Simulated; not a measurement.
# TiHO+ (triplet): one geometry, many settings at a displaced geometry (v2)

What do other methods and options give for TiHO+ (triplet) at this geometry, and how long do they take?

Program: an electronic-structure code, Gaussian basis. Level of theory: the settings change from run to run. These are calculated values, not measurements.

23 further runs of the same task are left out: 7 for a known fault of the program, 6 that didn't finish, 10 set aside as unsound or not needed.

## Step 1: The system

The geometry is a PBE0/def2-TZVP stationary point (not a proven minimum) with its atoms shifted at random (size 0.100 Å).

3 atoms, charge 1, spin multiplicity 3.

Atoms are counted from 1 here; the program's logs count them from 0.

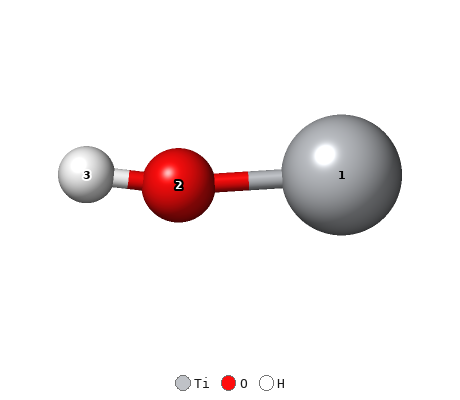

The geometry (titanium light grey, oxygen red, hydrogen white); atoms are numbered from 1 in the order of the file.

## Step 2: NEVPT2(2,6)/def2-SVP

File in.yaml:

```yaml
crystal:
  periodic: [false, false, false]
  atoms:
    - {symbol: Ti, position_ang: [0.084376, 0.005225, 1.465822]}
    - {symbol: O, position_ang: [-0.080498, 0.013599, -0.247093]}
    - {symbol: H, position_ang: [-0.003878, -0.018825, -1.218729]}
basis:
  gaussian: {orbitals: def2-SVP, fitting: {mean_field: def2-universal-jkfit}}
total_charge: 1
magnetization: {spin_polarized: false, initial_magnetization: 2}
correlation: {method: sc_nevpt2, electrons: outside_noble_gas, active_space: {window: {electrons: 2, orbitals: 6}, states: [{multiplicity: 3, weights: [0.5, 0.5, 1, 1]}], root: 1}}
```

Started as:

```bash
dft run in.yaml --threads 1 --pin off --events-out ev --progress --plain --max-ram 2393MiB
```

Log:

```text
Functional definition: HF
  name "HF"
  cite "Fock, Z. Phys. 61, 126 (1930) doi:10.1007/BF01340294"
  parent pbe
  exchange = exact_x
  correlation = 0
359 factors; integrals over basis functions are off by at most 2.1e-1 eV
mean field evaluation 1: about -25114.6013 eV, gradient 7.7e1 eV
mean field evaluation 2: about -25084.9555 eV, gradient 1.3e2 eV
mean field evaluation 4: about -25127.8368 eV, gradient 3.9e0 eV
mean field evaluation 8: about -25127.9894 eV, gradient 2.5e0 eV
mean field evaluation 16: about -25129.5721 eV, gradient 9.7e-1 eV
mean field evaluation 32: about -25129.6923 eV, gradient 1.6e-1 eV
mean field evaluation 64: about -25129.6043 eV, gradient 1.1e-6 eV
mean field evaluation 96: about -25129.6922 eV, gradient 5.3e-3 eV
mean field evaluation 128: about -25129.5958 eV, gradient 4.9e-1 eV
mean field evaluation 160: about -25129.5962 eV, gradient 5.6e0 eV
mean field evaluation 192: about -25123.7779 eV, gradient 6.0e0 eV
mean field evaluation 224: about -25128.0323 eV, gradient 1.1e0 eV
mean field -25129.69258352 eV, -923.4991689271 hartree, gradient 1.1e-6 eV, S^2 2.000000; 17 other end points of the search recorded, 0 dependent functions left out
reference -25129.69258352 eV, -923.4991689271 hartree; 16, 14 occupied and 34, 36 virtual orbitals, 359 factors
state -25129.66444143 eV, -923.4981347241 hartree
state -25129.66059182 eV, -923.4979932535 hartree
state -25129.65202860 eV, -923.4976785612 hartree
state -25129.52782891 eV, -923.4931143068 hartree
state -25129.66444143 eV, -923.4981347241 hartree; corrected -25135.79845729 eV, -923.7235556494 hartree
state -25129.66059182 eV, -923.4979932535 hartree; corrected -25135.78588260 eV, -923.7230935379 hartree
state -25129.65202860 eV, -923.4976785612 hartree; corrected -25135.86663990 eV, -923.7260613138 hartree
state -25129.52782891 eV, -923.4931143068 hartree; corrected -25135.76624653 eV, -923.7223719258 hartree
Total energy: -25135.78588260 eV, -923.7230935379 hartree
```

It took 20 s on 1 thread of Arm Neoverse V2, shared host.

From the report: 36 determinants; active occupations (of the averaged states) 0.75, 0.47, 0.33, 0.23, 0.22, 0.00.

## Step 3: HF/6-31G

File in.yaml:

```yaml
crystal:
  periodic: [false, false, false]
  atoms:
    - {symbol: Ti, position_ang: [0.084376, 0.005225, 1.465822]}
    - {symbol: O, position_ang: [-0.080498, 0.013599, -0.247093]}
    - {symbol: H, position_ang: [-0.003878, -0.018825, -1.218729]}
basis:
  gaussian: {orbitals: 6-31G}
total_charge: 1
magnetization: {spin_polarized: true, initial_magnetization: 2}
hamiltonian: {xc: hf}
scf: {lower_state_search: off}
output: {orbitals: {seedname: orbitals}}
```

Same command.

Log:

```text
Functional definition: HF
  name "HF"
  cite "Fock, Z. Phys. 61, 126 (1930) doi:10.1007/BF01340294"
  parent pbe
  exchange = exact_x
  correlation = 0
these checks for a lower state are left out or cut short: stability, starts, cluster_reference, orbital_swaps, neighbouring_geometries, increment
511 factors; integrals over basis functions are off by at most 5.7e-4 eV
mean field evaluation 1: about -25116.7390 eV, gradient 5.6e1 eV
mean field evaluation 2: about -25116.7516 eV, gradient 5.6e1 eV
mean field evaluation 4: about -25129.9353 eV, gradient 5.4e0 eV
mean field evaluation 8: about -25130.4858 eV, gradient 1.3e0 eV
mean field evaluation 16: about -25131.9330 eV, gradient 1.4e-1 eV
mean field -25131.93823239 eV, -923.5816950008 hartree, gradient 1.5e-6 eV, S^2 2.008176; 0 other end points of the search recorded, 0 dependent functions left out
reference -25131.93823239 eV, -923.5816950008 hartree; 16, 14 occupied and 24, 26 virtual orbitals, 511 factors
Total energy: -25131.93823239 eV, -923.5816950008 hartree
Checks for a lower state left out: stability, starts, cluster_reference, orbital_swaps, neighbouring_geometries, increment
```

Wall time 0.51 s (1 thread of Arm Neoverse V2, shared host).

From the report: ⟨S²⟩ of the determinant 2.008 (pure triplet: 2.00).

## Step 4: CASSCF(2,4)/def2-SVP

File in.yaml:

```yaml
crystal:
  periodic: [false, false, false]
  atoms:
    - {symbol: Ti, position_ang: [0.084376, 0.005225, 1.465822]}
    - {symbol: O, position_ang: [-0.080498, 0.013599, -0.247093]}
    - {symbol: H, position_ang: [-0.003878, -0.018825, -1.218729]}
basis:
  gaussian: {orbitals: def2-SVP}
total_charge: 1
magnetization: {spin_polarized: false, initial_magnetization: 2}
correlation: {active_space: {window: {electrons: 2, orbitals: 4}, states: [{multiplicity: 3, weights: [1, 1, 0.5]}]}}
accuracy: high
```

Same command.

Log:

```text
Functional definition: HF
  name "HF"
  cite "Fock, Z. Phys. 61, 126 (1930) doi:10.1007/BF01340294"
  parent pbe
  exchange = exact_x
  correlation = 0
1022 factors; integrals over basis functions are off by at most 4.3e-9 eV
mean field evaluation 1: about -25114.9835 eV, gradient 7.7e1 eV
mean field evaluation 2: about -25115.0813 eV, gradient 7.7e1 eV
mean field evaluation 4: about -25127.3568 eV, gradient 1.2e1 eV
mean field evaluation 8: about -25128.8097 eV, gradient 2.2e0 eV
mean field evaluation 16: about -25129.5857 eV, gradient 1.7e-1 eV
mean field evaluation 32: about -25129.6112 eV, gradient 4.8e-1 eV
mean field evaluation 64: about -25129.6945 eV, gradient 1.2e-4 eV
mean field evaluation 96: about -25129.6058 eV, gradient 2.4e-1 eV
mean field evaluation 128: about -25129.5764 eV, gradient 1.8e0 eV
mean field evaluation 160: about -25129.6930 eV, gradient 2.2e-2 eV
mean field evaluation 192: about -25129.6919 eV, gradient 1.2e-1 eV
mean field evaluation 224: about -25129.6944 eV, gradient 1.1e-1 eV
mean field evaluation 256: about -25129.6932 eV, gradient 7.1e-2 eV
mean field evaluation 288: about -25129.6929 eV, gradient 2.3e-2 eV
mean field evaluation 320: about -25129.6913 eV, gradient 9.0e-2 eV
mean field evaluation 352: about -25129.6944 eV, gradient 8.7e-3 eV
mean field evaluation 384: about -25129.6061 eV, gradient 1.1e-1 eV
mean field evaluation 416: about -25129.6945 eV, gradient 2.3e-2 eV
mean field evaluation 448: about -25123.8011 eV, gradient 1.4e0 eV
mean field evaluation 480: about -25129.6924 eV, gradient 2.3e-2 eV
mean field evaluation 512: about -25128.0560 eV, gradient 1.2e0 eV
mean field evaluation 544: about -25129.6942 eV, gradient 5.7e-3 eV
mean field -25129.69450186 eV, -923.4992394245 hartree, gradient 5.4e-8 eV, S^2 2.000000; 17 other end points of the search recorded, 0 dependent functions left out
reference -25129.69450186 eV, -923.4992394245 hartree; 16, 14 occupied and 34, 36 virtual orbitals, 1022 factors
state -25129.67630261 eV, -923.4985706145 hartree
state -25129.67613229 eV, -923.4985643553 hartree
state -25129.63935301 eV, -923.4972127417 hartree
Total energy: -25129.66884456 eV, -923.4982965362 hartree
```

Run time: 39 s. Hardware: 1 thread of Arm Neoverse V2, shared host.

From the report: 16 determinants; active occupations (of the averaged states) 0.57, 0.56, 0.50, 0.37.

## Step 5: The runs in one table

```
                                              level         correlated  functions  energy (eV)    time
NEVPT2(2,6)/def2-SVP (excited root 1 of an average)  outside noble gas         50  -25135.7859    20 s
                                           HF/6-31G                            40  -25131.9382  0.51 s
      CASSCF(2,4)/def2-SVP (mean of several states)                            50  -25129.6688    39 s
```

## Step 6: Outcome

| quantity | value |
| --- | --- |
| runs | 3 |
| quickest | HF/6-31G, 0.51 s |
| slowest | CASSCF(2,4)/def2-SVP (mean of several states), 39 s |

In words: Total energies in different bases, with other cores or another treatment of relativity can't be set against each other. CASSCF(2,4)/def2-SVP (mean of several states) took 77 times as long as HF/6-31G; the jobs differ in more than the method.
